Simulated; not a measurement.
# PdH₂O₂: electron bands

A single layer of PdH₂O₂ with a hexagonal cell, 3.7 Å from its lowest to its highest nuclei, with a = 3.562 Å in the plane. These bands were calculated with the PBE functional (a plane-wave cutoff of 420 eV and 9 × 9 × 1 k-points). Zero is the Fermi level.

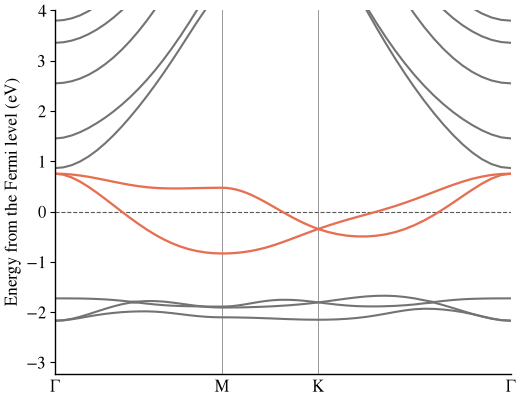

There is no gap: two bands pass through the Fermi level on the path. The lowest of them runs from −0.83 eV at M to 0.75 eV at Γ. Another, higher up, runs from −0.35 eV at K to 0.75 eV at Γ. The run leaves out spin–orbit coupling, which splits some of these bands by up to a few tenths of an eV.

Measured cost: 1.7 s on 4 threads of Intel Xeon Platinum 8488C (Sapphire Rapids), shared host (SCF and bands, PBE, H2PdO2, 5 atoms, k-mesh 9×9×1, cutoff 420 eV).
